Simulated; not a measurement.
# 2x2x4 KCl rock-salt block (K8Cl8): one molecule under many settings

How do the results and run time of 2x2x4 KCl rock-salt block (K8Cl8) respond when the settings are drawn wide?

Method: the settings change from run to run; program: unnamed code, Gaussian basis.

12 further runs of the same task are left out: 12 that didn't finish. Runs told in other sessions of the task aren't counted.

## 1. The molecule

The structure was relaxed beforehand with PBE-D4/def2-SVP.

16 atoms, charge 0, spin multiplicity 1.

Atoms are counted from 1 here; the program's logs count them from 0.

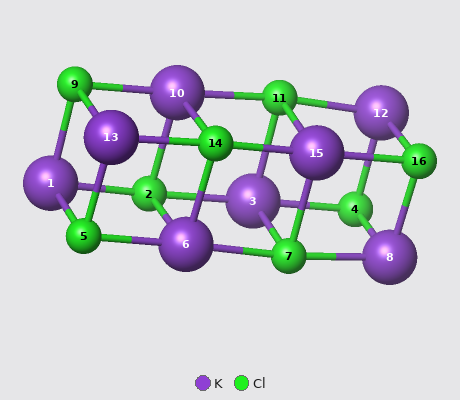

The geometry (potassium purple, chlorine green); atoms are numbered from 1 in the order of the file.

## 2. r2SCAN0/6-31G

Options: coordinates scaled by 0.96, finite nuclei, D4 dispersion.

Input file in.yaml:

```yaml
crystal:
  periodic: [false, false, false]
  atoms:
    - {symbol: K, position_ang: [-1.399423, -1.392672, -4.315942]}
    - {symbol: Cl, position_ang: [-1.530702, -1.525171, -1.443388]}
    - {symbol: K, position_ang: [-1.465445, -1.462104, 1.465905]}
    - {symbol: Cl, position_ang: [-1.463251, -1.462102, 4.366756]}
    - {symbol: Cl, position_ang: [-1.465595, 1.466284, -4.364599]}
    - {symbol: K, position_ang: [-1.463508, 1.466356, -1.463745]}
    - {symbol: Cl, position_ang: [-1.524094, 1.529602, 1.445648]}
    - {symbol: K, position_ang: [-1.388957, 1.396651, 4.318004]}
    - {symbol: Cl, position_ang: [1.459315, -1.466892, -4.366468]}
    - {symbol: K, position_ang: [1.460999, -1.466480, -1.465657]}
    - {symbol: Cl, position_ang: [1.526071, -1.529426, 1.443542]}
    - {symbol: K, position_ang: [1.395678, -1.396129, 4.316063]}
    - {symbol: K, position_ang: [1.393203, 1.392084, -4.318130]}
    - {symbol: Cl, position_ang: [1.528213, 1.525060, -1.445812]}
    - {symbol: K, position_ang: [1.467455, 1.462295, 1.463495]}
    - {symbol: Cl, position_ang: [1.470048, 1.462644, 4.364308]}
basis:
  gaussian: {orbitals: 6-31G, nuclear_model: gaussian}
hamiltonian: {xc: {name: r2SCAN0}, dispersion: d4}
scf: {omitted_lower_state_checks: [starts]}
output: {forces: true}
```

Started as:

```
$ dft run in.yaml --threads 4 --pin off --events-out ev --progress --plain --max-ram 6963MiB
```

Output:

```text
Functional definition: r2SCAN0
  name "r2SCAN0"
  cite "Bursch, Neugebauer, Ehlert & Grimme, J. Chem. Phys. 156, 134105 (2022) doi:10.1063/5.0086040"
  cite "Furness, Kaplan, Ning, Perdew & Sun, J. Phys. Chem. Lett. 11, 8208 (2020) doi:10.1021/acs.jpclett.0c02405"
  cite "Furness, Kaplan, Ning, Perdew & Sun, J. Phys. Chem. Lett. 11, 9248 (2020) doi:10.1021/acs.jpclett.0c03077"
  parent r2scan
  parameter a = 0.25
  parameter k0 = 0.174
  parameter k1 = 0.065
  parameter a1 = 4.9479
  exchange = (1 - a)*r2scan_x(k0 = k0, k1 = k1, a1 = a1) + a*exact_x
  correlation = r2scan_c
these checks for a lower state are left out or cut short: starts
3464 factors; integrals over basis functions are off by at most 2.0e-4 eV
mean field evaluation 1: about -230775.9973 eV, gradient 4.8e1 eV
mean field evaluation 2: about -230778.0517 eV, gradient 4.4e1 eV
mean field evaluation 4: about -230783.2487 eV, gradient 4.9e-1 eV
mean field evaluation 8: about -230783.4595 eV, gradient 1.1e-2 eV
mean field -230783.45945702 eV, -8481.1357043982 hartree, gradient 1.7e-5 eV, S^2 0.000000; 0 other end points of the search recorded, 0 dependent functions left out
the calculation of the forces begins
reference -230783.45954182 eV, -8481.1357075147 hartree; 144, 144 occupied and 192, 192 virtual orbitals, 3464 factors
Total energy: -230783.72996007 eV, -8481.1456452021 hartree
Atom 0 at    -1.399423    -1.392672    -4.315942 Å, force    -0.352470    -0.351236    -0.333060 eV/Å
Atom 1 at    -1.530702    -1.525171    -1.443388 Å, force    -0.110259    -0.109976     0.004812 eV/Å
Atom 2 at    -1.465445    -1.462104     1.465905 Å, force    -0.268020    -0.267240    -0.030926 eV/Å
Atom 3 at    -1.463251    -1.462102     4.366756 Å, force    -0.216733    -0.216241     0.205543 eV/Å
Atom 4 at    -1.465595     1.466284    -4.364599 Å, force    -0.216413     0.216853    -0.205230 eV/Å
Atom 5 at    -1.463508     1.466356    -1.463745 Å, force    -0.267194     0.268008     0.031339 eV/Å
Atom 6 at    -1.524094     1.529602     1.445648 Å, force    -0.109959     0.110277    -0.004623 eV/Å
Atom 7 at    -1.388957     1.396651     4.318004 Å, force    -0.350972     0.352255     0.333590 eV/Å
Atom 8 at     1.459315    -1.466892    -4.366468 Å, force     0.216080    -0.216877    -0.205571 eV/Å
Atom 9 at     1.460999    -1.466480    -1.465657 Å, force     0.267261    -0.267994     0.030913 eV/Å
Atom 10 at     1.526071    -1.529426     1.443542 Å, force     0.109967    -0.110274    -0.004710 eV/Å
Atom 11 at     1.395678    -1.396129     4.316063 Å, force     0.351440    -0.352197     0.333116 eV/Å
Atom 12 at     1.393203     1.392084    -4.318130 Å, force     0.351961     0.351195    -0.333652 eV/Å
Atom 13 at     1.528213     1.525060    -1.445812 Å, force     0.110314     0.109951     0.004560 eV/Å
Atom 14 at     1.467455     1.462295     1.463495 Å, force     0.267973     0.267236    -0.031350 eV/Å
Atom 15 at     1.470048     1.462644     4.364308 Å, force     0.217023     0.216260     0.205250 eV/Å
Dipole moment:    -0.000007     0.000009     0.000008 e Å
Checks for a lower state left out: starts
```

It took 3 min on 4 threads of Intel Xeon at 2.50GHz, shared host; peak memory 3 GiB.

Largest force 0.599 eV/Å, dipole 0.00 D.

## 3. PBE-QIDH/6-31G

Input file in.yaml:

```yaml
crystal:
  periodic: [false, false, false]
  atoms:
    - {symbol: K, position_ang: [-1.457732, -1.450699, -4.495773]}
    - {symbol: Cl, position_ang: [-1.594481, -1.588720, -1.503529]}
    - {symbol: K, position_ang: [-1.526505, -1.523025, 1.526985]}
    - {symbol: Cl, position_ang: [-1.524219, -1.523023, 4.548704]}
    - {symbol: Cl, position_ang: [-1.526662, 1.527379, -4.546457]}
    - {symbol: K, position_ang: [-1.524488, 1.527454, -1.524734]}
    - {symbol: Cl, position_ang: [-1.587598, 1.593336, 1.505884]}
    - {symbol: K, position_ang: [-1.446830, 1.454845, 4.497921]}
    - {symbol: Cl, position_ang: [1.520120, -1.528013, -4.548404]}
    - {symbol: K, position_ang: [1.521874, -1.527583, -1.526726]}
    - {symbol: Cl, position_ang: [1.589657, -1.593152, 1.503689]}
    - {symbol: K, position_ang: [1.453831, -1.454301, 4.495899]}
    - {symbol: K, position_ang: [1.451253, 1.450088, -4.498053]}
    - {symbol: Cl, position_ang: [1.591889, 1.588604, -1.506054]}
    - {symbol: K, position_ang: [1.528599, 1.523224, 1.524474]}
    - {symbol: Cl, position_ang: [1.531301, 1.523587, 4.546154]}
basis:
  gaussian: {orbitals: 6-31G}
hamiltonian: {xc: {name: PBE-QIDH}}
```

The command is unchanged.

Output:

```text
Functional definition: PBE-QIDH
  name "PBE-QIDH"
  cite "Brémond, Sancho-García, Pérez-Jiménez & Adamo, J. Chem. Phys. 141, 031101 (2014) doi:10.1063/1.4890314"
  cite "Perdew, Burke & Ernzerhof, Phys. Rev. Lett. 77, 3865 (1996) doi:10.1103/PhysRevLett.77.3865"
  parameter a = 3^(-1/3)
  parameter c = 1/3
  exchange = (1 - a)*pbe_x + a*exact_x
  correlation = (1 - c)*pbe_c + c*(mp2_os + mp2_ss)
3464 factors; integrals over basis functions are off by at most 2.4e-4 eV
mean field evaluation 1: about -230653.7625 eV, gradient 4.2e1 eV
mean field evaluation 2: about -230654.0295 eV, gradient 4.3e1 eV
mean field evaluation 4: about -230659.8423 eV, gradient 6.5e-1 eV
mean field evaluation 8: about -230659.8868 eV, gradient 4.4e-2 eV
mean field evaluation 16: about -230659.8868 eV, gradient 8.6e-6 eV
mean field -230659.88682743 eV, -8476.5944940213 hartree, gradient 8.6e-6 eV, S^2 0.000000; 0 other end points of the search recorded, 0 dependent functions left out
80 core orbitals not correlated: weight in the atoms' cores, before any rotation towards them, 1.000 or more for the frozen orbitals, at most 0.000 for the correlated occupied ones
reference -230659.88689661 eV, -8476.5944965635 hartree; 64, 64 occupied and 192, 192 virtual orbitals, 3464 factors
second order -41.62484471 eV of doubles, -0.00000000 eV of singles
Total energy: -230673.76184484 eV, -8477.1043915064 hartree
```

Wall time 2.1 min (4 threads of Intel Xeon at 2.50GHz, shared host); peak memory 2.9 GiB.

## 4. SVWN5/def2-mTZVPP

This run has charge +1, multiplicity 2, atoms shaken by 0.08 Å.

Input file in.yaml:

```yaml
crystal:
  periodic: [false, false, false]
  atoms:
    - {symbol: K, position_ang: [-1.560602, -1.428912, -4.599455]}
    - {symbol: Cl, position_ang: [-1.662408, -1.647915, -1.480584]}
    - {symbol: K, position_ang: [-1.492431, -1.390080, 1.603075]}
    - {symbol: Cl, position_ang: [-1.441812, -1.547362, 4.527696]}
    - {symbol: Cl, position_ang: [-1.536793, 1.553873, -4.676475]}
    - {symbol: K, position_ang: [-1.512161, 1.444044, -1.410506]}
    - {symbol: Cl, position_ang: [-1.726787, 1.488042, 1.571354]}
    - {symbol: K, position_ang: [-1.553064, 1.434421, 4.525672]}
    - {symbol: Cl, position_ang: [1.563281, -1.484408, -4.530302]}
    - {symbol: K, position_ang: [1.414850, -1.499959, -1.387229]}
    - {symbol: Cl, position_ang: [1.501184, -1.542750, 1.417234]}
    - {symbol: K, position_ang: [1.277201, -1.463614, 4.375168]}
    - {symbol: K, position_ang: [1.394596, 1.414252, -4.441541]}
    - {symbol: Cl, position_ang: [1.584460, 1.428635, -1.485829]}
    - {symbol: K, position_ang: [1.464968, 1.499075, 1.582038]}
    - {symbol: Cl, position_ang: [1.644593, 1.443058, 4.613995]}
basis:
  gaussian: {orbitals: def2-mTZVPP}
total_charge: 1
magnetization: {spin_polarized: true, initial_magnetization: 1}
hamiltonian: {xc: {name: SVWN5}}
scf: {omitted_lower_state_checks: [starts]}
output: {forces: true}
```

Same command.

Output:

```text
Functional definition: SVWN5
  name "SVWN5"
  cite "Dirac, Proc. Camb. Phil. Soc. 26, 376 (1930) doi:10.1017/S0305004100016108"
  cite "Slater, Phys. Rev. 81, 385 (1951) doi:10.1103/PhysRev.81.385"
  cite "Vosko, Wilk & Nusair, Can. J. Phys. 58, 1200 (1980) doi:10.1139/p80-159"
  exchange = slater_x
  correlation = vwn5_c
these checks for a lower state are left out or cut short: starts
4360 factors; their error is unknown
mean field evaluation 1: about -230088.2791 eV, gradient 4.9e1 eV
mean field evaluation 2: about -230009.3702 eV, gradient 1.0e2 eV
mean field evaluation 4: about -230098.2959 eV, gradient 2.1e1 eV
mean field evaluation 8: about -230099.9061 eV, gradient 1.4e1 eV
mean field evaluation 16: about -230103.1007 eV, gradient 1.8e-1 eV
mean field evaluation 32: about -230103.1483 eV, gradient 2.4e-2 eV
mean field -230103.14892804 eV, -8456.1347535893 hartree, gradient 1.7e-6 eV, S^2 0.750468; 0 other end points of the search recorded, 0 dependent functions left out
the calculation of the forces begins
reference -230103.14907225 eV, -8456.1347588889 hartree; 144, 143 occupied and 216, 217 virtual orbitals, 4360 factors
Total energy: -230103.14907225 eV, -8456.1347588889 hartree
Atom 0 at    -1.560602    -1.428912    -4.599455 Å, force     0.010092    -0.174422     0.064063 eV/Å
Atom 1 at    -1.662408    -1.647915    -1.480584 Å, force     0.129246     0.191102    -0.127858 eV/Å
Atom 2 at    -1.492431    -1.390080     1.603075 Å, force    -0.290963    -0.499955    -0.335496 eV/Å
Atom 3 at    -1.441812    -1.547362     4.527696 Å, force    -0.687072     0.090677     0.140186 eV/Å
Atom 4 at    -1.536793     1.553873    -4.676475 Å, force     0.012909    -0.128630     0.311016 eV/Å
Atom 5 at    -1.512161     1.444044    -1.410506 Å, force    -0.109224     0.093093    -0.220968 eV/Å
Atom 6 at    -1.726787     1.488042     1.571354 Å, force     0.248090     0.250050    -0.004592 eV/Å
Atom 7 at    -1.553064     1.434421     4.525672 Å, force     0.037481     0.168097     0.198416 eV/Å
Atom 8 at     1.563281    -1.484408    -4.530302 Å, force    -0.298144    -0.092719     0.177111 eV/Å
Atom 9 at     1.414850    -1.499959    -1.387229 Å, force     0.143828    -0.346876    -0.597219 eV/Å
Atom 10 at     1.501184    -1.542750     1.417234 Å, force    -0.026443     0.079334     0.498671 eV/Å
Atom 11 at     1.277201    -1.463614     4.375168 Å, force     1.022999    -0.312006     0.209419 eV/Å
Atom 12 at     1.394596     1.414252    -4.441541 Å, force     0.282864     0.352476    -0.168003 eV/Å
Atom 13 at     1.584460     1.428635    -1.485829 Å, force    -0.200661     0.164628     0.101406 eV/Å
Atom 14 at     1.464968     1.499075     1.582038 Å, force     0.080270     0.144935    -0.114156 eV/Å
Atom 15 at     1.644593     1.443058     4.613995 Å, force    -0.355272     0.020216    -0.131997 eV/Å
Dipole moment:    -0.254973     0.171270    -0.140980 e Å
Checks for a lower state left out: starts
```

Run time: 3.8 min. Hardware: 4 threads of Intel Xeon at 2.50GHz, shared host; peak memory 3.2 GiB.

Largest force 1.090 eV/Å, ⟨S²⟩ 0.750.

## 5. revPBE/def2-mTZVPP

This run has multiplicity 3, coordinates scaled by 1.05.

Input file in.yaml:

```yaml
crystal:
  periodic: [false, false, false]
  atoms:
    - {symbol: K, position_ang: [-1.530619, -1.523234, -4.720562]}
    - {symbol: Cl, position_ang: [-1.674205, -1.668156, -1.578706]}
    - {symbol: K, position_ang: [-1.602830, -1.599177, 1.603334]}
    - {symbol: Cl, position_ang: [-1.600430, -1.599174, 4.776140]}
    - {symbol: Cl, position_ang: [-1.602995, 1.603748, -4.773780]}
    - {symbol: K, position_ang: [-1.600712, 1.603826, -1.600971]}
    - {symbol: Cl, position_ang: [-1.666978, 1.673002, 1.581178]}
    - {symbol: K, position_ang: [-1.519172, 1.527587, 4.722817]}
    - {symbol: Cl, position_ang: [1.596126, -1.604413, -4.775824]}
    - {symbol: K, position_ang: [1.597968, -1.603962, -1.603062]}
    - {symbol: Cl, position_ang: [1.669140, -1.672810, 1.578874]}
    - {symbol: K, position_ang: [1.526523, -1.527016, 4.720694]}
    - {symbol: K, position_ang: [1.523816, 1.522592, -4.722955]}
    - {symbol: Cl, position_ang: [1.671483, 1.668035, -1.581357]}
    - {symbol: K, position_ang: [1.605029, 1.599385, 1.600698]}
    - {symbol: Cl, position_ang: [1.607866, 1.599767, 4.773462]}
basis:
  gaussian: {orbitals: def2-mTZVPP}
magnetization: {spin_polarized: true, initial_magnetization: 2}
hamiltonian: {xc: {name: revPBE}}
scf: {omitted_lower_state_checks: [starts]}
```

Launched as before.

Output:

```text
Functional definition: revPBE
  name "revPBE"
  cite "Zhang & Yang, Phys. Rev. Lett. 80, 890 (1998) doi:10.1103/PhysRevLett.80.890"
  cite "Perdew, Burke & Ernzerhof, Phys. Rev. Lett. 77, 3865 (1996) doi:10.1103/PhysRevLett.77.3865"
  parameter kappa = 1.245
  parameter beta = 0.06672455060314922
  exchange = pbe_x(kappa = kappa, mu = beta*pi^2/3)
  correlation = pbe_c(beta = beta)
these checks for a lower state are left out or cut short: starts
4360 factors; their error is unknown
mean field evaluation 1: about -230752.9820 eV, gradient 3.9e1 eV
mean field evaluation 2: about -230719.8510 eV, gradient 8.0e1 eV
mean field evaluation 4: about -230758.4363 eV, gradient 1.9e1 eV
mean field evaluation 8: about -230760.8615 eV, gradient 1.1e1 eV
mean field evaluation 16: about -230763.5067 eV, gradient 3.4e-1 eV
mean field evaluation 32: about -230763.5693 eV, gradient 4.1e-5 eV
mean field -230763.56926933 eV, -8480.4047534827 hartree, gradient 2.7e-6 eV, S^2 2.000464; 0 other end points of the search recorded, 0 dependent functions left out
reference -230763.56938554 eV, -8480.4047577533 hartree; 145, 143 occupied and 215, 217 virtual orbitals, 4360 factors
Total energy: -230763.56938554 eV, -8480.4047577533 hartree
Checks for a lower state left out: starts
```

It took 6.4 min on 4 threads of Intel Xeon at 2.50GHz, shared host; peak memory 3.1 GiB.

⟨S²⟩ 2.000.

## 6. The runs in one table

```csv
level,charge,multiplicity,geometry,functions,energy (eV),time
r2SCAN0/6-31G,0,1,scaled,336,-230783.730,3 min
PBE-QIDH/6-31G,0,1,relaxed,336,-230673.762,2.1 min
SVWN5/def2-mTZVPP,1,2,shaken,360,-230103.149,3.8 min
revPBE/def2-mTZVPP,0,3,scaled,360,-230763.569,6.4 min
```

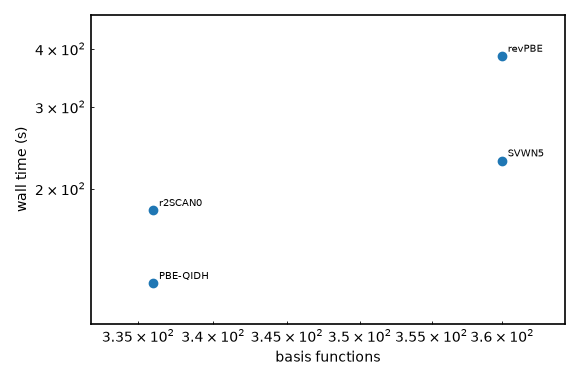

Wall time against the number of basis functions (shared host).

## 7. Summary of results

| quantity | value |
| --- | --- |
| runs | 4 |
| quickest | PBE-QIDH/6-31G, 2.1 min |
| slowest | revPBE/def2-mTZVPP, 6.4 min |

In words: The runs differ in state or geometry as well as level, so their energies can't be set against each other. revPBE/def2-mTZVPP took 3 times as long as PBE-QIDH/6-31G. The jobs differ in tasks and options as well as level.
